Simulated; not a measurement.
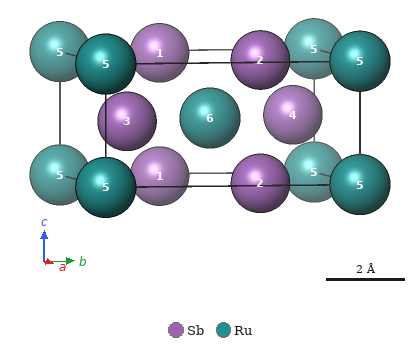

*The structure (spheres-only view of the cell of the calculation, seen at an oblique angle; atoms are numbered from 1 in the order of the input). An atom can appear more than once, as a periodic image.*

## Run report: Sb2Ru, single-point calculation

Sb2Ru (Pnnm, 6 atoms in the cell), computed with DFT PBEsol, scalar-relativistic, plane waves, PAW, no spin polarisation.

The structure derives from an entry of the Crystallography Open Database. Figures and captions count atoms from 1; the log counts them from 0 in places.

**Input**
```yaml
crystal:
  lattice:
    - [5.9514, 0.0, 0.0]
    - [0.0, 6.6743, 0.0]
    - [0.0, 0.0, 3.179]
  atoms:
    - { symbol: Sb, position: [0.1812, 0.359, 0.0] }
    - { symbol: Sb, position: [0.8188, 0.641, 0.0] }
    - { symbol: Sb, position: [0.6812, 0.141, 0.5] }
    - { symbol: Sb, position: [0.3188, 0.859, 0.5] }
    - { symbol: Ru, position: [0.0, 0.0, 0.0] }
    - { symbol: Ru, position: [0.5, 0.5, 0.5] }
basis:
  ecutwfc: 420
kpoints:
  mp_grid: { grid: [4, 4, 6] }
hamiltonian:
  xc: pbesol
scf:
  occupations: { method: gaussian, width: 0.1 }
output:
  forces: true
  stress: true
  eigenvalues: true
```

Run on 1 thread of Intel Xeon @ 2.50GHz (Skylake/Cascade Lake), 16 GiB of memory available, shared host.

Run as:
```bash
dft run input.yaml --threads 1 --pin off --max-ram 2560MiB --backend cpu --events-out ev --progress --plain --runs-dir out
```

**The program's output**
```
Engine: dft, x86_64-unknown-linux-gnu
Pseudopotentials: kind: paw
Pseudopotential: Sb, paw, valence charge 15, recommended cutoff 420 eV (normal), Sb.paw
Pseudopotential: Ru, paw, valence charge 16, recommended cutoff 420 eV (normal), Ru.paw
Functional definition: PBEsol
  exchange = pbesol_x
  correlation = pbesol_c
Crystal: 6 atoms, lattice volume = 126.274 Å³
Basis set: ecut = 420 eV, 2471 PW (Γ), exchange–correlation on 80×90×48 points (8 copies of the dense FFT grid, shifted against one another)
Bands: 56, of which v1, the nominal top of the filled ones, is band 46 counted from 1 (45 counted from 0)
Symmetry: 8 space group operations
Space group: Pnnm (ITA 58), of the structure as read, at distance tolerance 5.0e-5 Å
k-points: 36 of 96
Non-local potential: Sb, projectors of the file, l = 0: 2, l = 1: 2, l = 2: 2, l = 3: 2
Non-local potential: Ru, projectors of the file, l = 0: 3, l = 1: 2, l = 2: 2, l = 3: 1
PAW form: soft (Blöchl's): semilocal exchange-correlation on the pseudo side does not see the compensation charge
PAW frozen core: Sb, regenerated for the run's functional, and the local potential with it (the file was generated under x = pbe(κ = 0.804, μ = 0.2195149727645171), c = pbe(β = 0.06672455060314922))
PAW frozen core: Ru, regenerated for the run's functional, and the local potential with it (the file was generated under x = pbe(κ = 0.804, μ = 0.2195149727645171), c = pbe(β = 0.06672455060314922))
PAW one-centre angular grid: Sb, 590 points (default); XC on 64 Gauss nodes
PAW one-centre angular grid: Ru, 590 points (default); XC on 64 Gauss nodes
Initial density: superposition of atomic densities (neutral atoms: chi_scale 0, normalization atom), corrected by the library's trained network
Initial wavefunctions: pseudopotential atomic-orbital guess
Functional: x = pbesol(κ = 0.804, μ = 0.12345679012345678), c = pbesol(β = 0.046)
SCF iter   1: F=—  HF=-37266.891813 eV  |F-HF|=—  |Δ(HF+E_count)|=         —  Δρ=7.87e-3  dr2=1.09e-1  ethr=1.77e-3  ⟨swp⟩=7.2  Hψ=7817  notcnv=0  defer=6
preconditioner: auto → Resta (q_TF=auto, 2.588 Å⁻¹)  ε∞=3.0  [insulator: Δε(μ)=0.145 eV  Ē_g=20.616 eV  σ=0.100 eV  W_gap=0.69  n_scr=38 (ndim 8)  ℏωp=28.8 eV  f_vac=0.000  D(μ)=0.32/eV (n_scr^D=0)  ε∞_Penn≈3.0]
SCF iter   2: F=—  HF=-37266.876895 eV  |F-HF|=—  |Δ(HF+E_count)|=   1.49e-2  Δρ=3.02e-3  dr2=1.70e-2  ethr=1.18e-4  ⟨swp⟩=1.3  Hψ=2357  notcnv=0  defer=6
preconditioner: auto → Kerker (q_TF=auto, 2.588 Å⁻¹)  [metal: Δε(μ)=0.089 eV  Ē_g=7.713 eV  σ=0.100 eV  W_gap=0.47  n_scr=38 (ndim 8)  ℏωp=19.8 eV  f_vac=0.000  D(μ)=0.46/eV (n_scr^D=0)]
SCF iter   3: F=—  HF=-37266.874621 eV  |F-HF|=—  |Δ(HF+E_count)|=   2.27e-3  Δρ=5.23e-4  dr2=3.03e-4  ethr=1.85e-5  ⟨swp⟩=2.0  Hψ=2248  notcnv=0  defer=6
SCF iter   4: F=—  HF=-37266.874581 eV  |F-HF|=—  |Δ(HF+E_count)|=   4.01e-5  Δρ=1.25e-4  dr2=3.20e-5  ethr=3.29e-7  ⟨swp⟩=2.0  Hψ=3533  notcnv=0  defer=6
SCF iter   5: F=—  HF=-37266.874590 eV  |F-HF|=—  |Δ(HF+E_count)|=   9.20e-6  Δρ=3.33e-5  dr2=1.54e-6  ethr=3.48e-8  ⟨swp⟩=2.9  Hψ=3577  notcnv=0  defer=6
SCF iter   6: F=—  HF=-37266.874590 eV  |F-HF|=—  |Δ(HF+E_count)|=   5.92e-7  Δρ=9.99e-6  dr2=1.46e-7  ethr=1.09e-10  ⟨swp⟩=10.1  Hψ=9947  notcnv=0
SCF iter   7: F=-37266.874590 eV  HF=-37266.874590 eV  |F-HF|=5.81e-9  |Δ(HF+E_count)|=   2.12e-8  Δρ=3.08e-6  dr2=1.49e-8  ethr=1.09e-10  ⟨swp⟩=4.0  Hψ=6110  notcnv=0
SCF 1 converged in 7 iterations: F = -37266.874590 eV  dr2 = 1.49e-8
  greatest PAW one-centre occupation: 0.999 electrons in one spin orbital (limit 2), on the Ru atom at site 5 (counted from 0), in its partial waves of l = 0
```

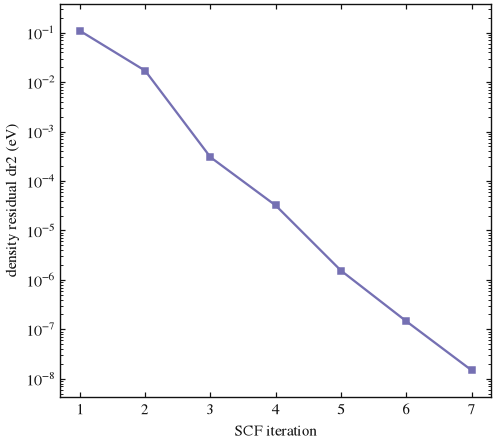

*Convergence of the self-consistent field: density residual dr2 against the SCF iteration.*

The residual falls at every step.

```
SCF converged after 7 iterations
Free energy (F): -37266.874590 eV
Harris-Foulkes:  -37266.874590 eV  (|F-HF|=5.81e-9)
Internal energy: -37266.871857 eV  (E = F + TS)
E sigma→0 (E₀):  -37266.873223 eV
Entropy (-TS):   -0.002732 eV (-0.455 meV/atom)
Fermi energy:    14.529695 eV
--- Per-component energies (eV) ---
  E_band       = -754.931499
  E_kinetic    = 1869.087403
  E_local      = -9023.717482  (includes V_loc(G=0)·N_el)
  E_nonlocal   = 2156.349977
  E_hartree    = 3774.335974
  E_xc         = -932.399222
  E_vxc        = -868.817040  (∫ρ·V_xc dr)
  E_paw        = -24806.921818  (= ΣΔE_a)
  E_vpaw       = -2436.500884  (= ΣTr[D̂ρ^β])
  E_aug_tail   = -0.000403  (compensation charges beyond the density's cutoff)
  E_ewald      = -10305.440306
  E_core_change = 1.834020  (= ΣΔE_core)
  E_smearing   = -0.002732  (= −TS)
  E_closure    = 0.000000  (closes the sum)
  Σ components = -37266.874590   (vs F -37266.874590, Δ=0.00e0)
--- Forces (eV/Å), atoms counted from 1 ---
  atom   1  Sb     0.09008536    -0.15842269     0.00000000
  atom   2  Sb    -0.09008536     0.15842269     0.00000000
  atom   3  Sb     0.09008536     0.15842269     0.00000000
  atom   4  Sb    -0.09008536    -0.15842269     0.00000000
  atom   5  Ru     0.00000000     0.00000000     0.00000000
  atom   6  Ru     0.00000000     0.00000000     0.00000000
  max |Σ_I F_I| component: 2.78e-17 eV/Å
--- Stress (GPa, compression-positive) ---
        0.241583       0.000000       0.000000
        0.000000      -0.618741       0.000000
        0.000000       0.000000      -0.302988
  P = ⅓ Tr σ = -0.2267 GPa (-2.267 kbar)
--- Band table (eV; the first three rows and the last of 36) ---
  k-point 0: bands = ["-57.5976", "-57.5974", "-27.7546", "-27.7541", "-27.7088", "-27.7080", "-27.5045", "-27.5036", "-14.3404", "-14.3339", "-14.2527", "-14.2509", "-14.2265", "-14.2116", "-14.1801", "-14.1660", "-14.1612", "-14.1489", "-14.1416", "-14.1387", "-14.1312", "-14.1284", "-14.1281", "-14.1225", "-14.0919", "-14.0723", "-14.0522", "-14.0393", "2.0029", "4.0867", "5.0400", "5.4366", "8.6742", "9.3250", "10.5681", "11.0621", "11.4484", "11.7304", "12.0336", "12.5644", "12.7419", "12.7691", "13.2995", "13.7785", "13.8081", "13.8434", "16.2193", "16.8925", "17.9999", "18.4607", "19.1113", "19.7485", "19.9682", "21.1721", "21.4729", "22.2162"]
  k-point 1: bands = ["-57.5959", "-57.5957", "-27.7520", "-27.7515", "-27.7350", "-27.7342", "-27.5021", "-27.5013", "-14.3145", "-14.3087", "-14.2376", "-14.2246", "-14.2191", "-14.2176", "-14.1858", "-14.1753", "-14.1506", "-14.1491", "-14.1426", "-14.1403", "-14.1397", "-14.1370", "-14.1354", "-14.1261", "-14.0887", "-14.0716", "-14.0506", "-14.0403", "2.4202", "4.4459", "5.3433", "5.6955", "9.1363", "9.7314", "10.7601", "10.9165", "11.4123", "11.7524", "11.7970", "12.6160", "12.9975", "13.0591", "13.2172", "13.3720", "13.5824", "13.6794", "14.9809", "16.2756", "16.6758", "17.7139", "18.5931", "19.1004", "19.1162", "19.9611", "20.6670", "21.5012"]
  k-point 2: bands = ["-57.5925", "-57.5924", "-27.7869", "-27.7865", "-27.7467", "-27.7465", "-27.4972", "-27.4967", "-14.2705", "-14.2693", "-14.2552", "-14.2501", "-14.1973", "-14.1928", "-14.1641", "-14.1637", "-14.1608", "-14.1600", "-14.1507", "-14.1491", "-14.1344", "-14.1283", "-14.1215", "-14.1161", "-14.0814", "-14.0717", "-14.0477", "-14.0426", "3.6205", "5.3327", "6.1397", "6.3500", "9.8314", "10.2530", "10.3217", "10.8799", "10.9585", "10.9849", "11.9477", "12.1530", "12.6292", "12.8242", "13.0465", "13.3259", "13.3903", "13.6771", "14.5648", "15.1098", "16.1654", "16.5264", "16.5483", "18.5165", "18.7713", "19.1581", "19.4385", "21.2785"]
  k-point 35: bands = ["-57.5908", "-57.5908", "-27.8126", "-27.8126", "-27.7440", "-27.7440", "-27.4946", "-27.4946", "-14.2640", "-14.2640", "-14.2487", "-14.2487", "-14.2117", "-14.2117", "-14.1772", "-14.1772", "-14.1632", "-14.1632", "-14.1304", "-14.1304", "-14.1186", "-14.1186", "-14.0944", "-14.0944", "-14.0743", "-14.0743", "-14.0488", "-14.0488", "5.3014", "5.3014", "6.9328", "6.9328", "9.1174", "9.1174", "9.4312", "9.4312", "11.4036", "11.4036", "11.6276", "11.6276", "12.7779", "12.7779", "12.8908", "12.8908", "14.5114", "14.5114", "15.1030", "15.1030", "16.8267", "16.8267", "17.8105", "17.8105", "18.9569", "18.9569", "19.9033", "19.9033"]
```

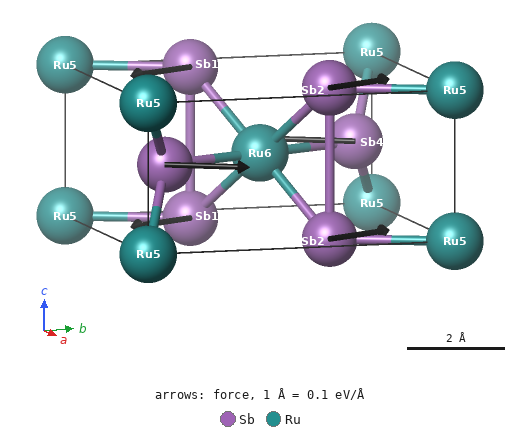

*Forces on the atoms as black arrows (ball-and-stick view of the cell of the calculation, seen slightly off an axis; atoms are numbered from 1 in the order of the input).*

The largest act on all 4 Sb atoms (0.18 eV/Å). The geometry is not a stationary point of this energy.

**Results in brief**

- outcome: converged
- space group (tolerance 0.01 Å): Pnnm (58)
- electrons treated: 92
- free energy: −37266.8746 eV
- Fermi energy: 14.530 eV
- gap on the k-point mesh: 0.05 eV
- pressure: −0.23 GPa
- largest force (length of the vector): 0.182 eV/Å
- wall time: 11 s
- peak memory: 0.55 GiB
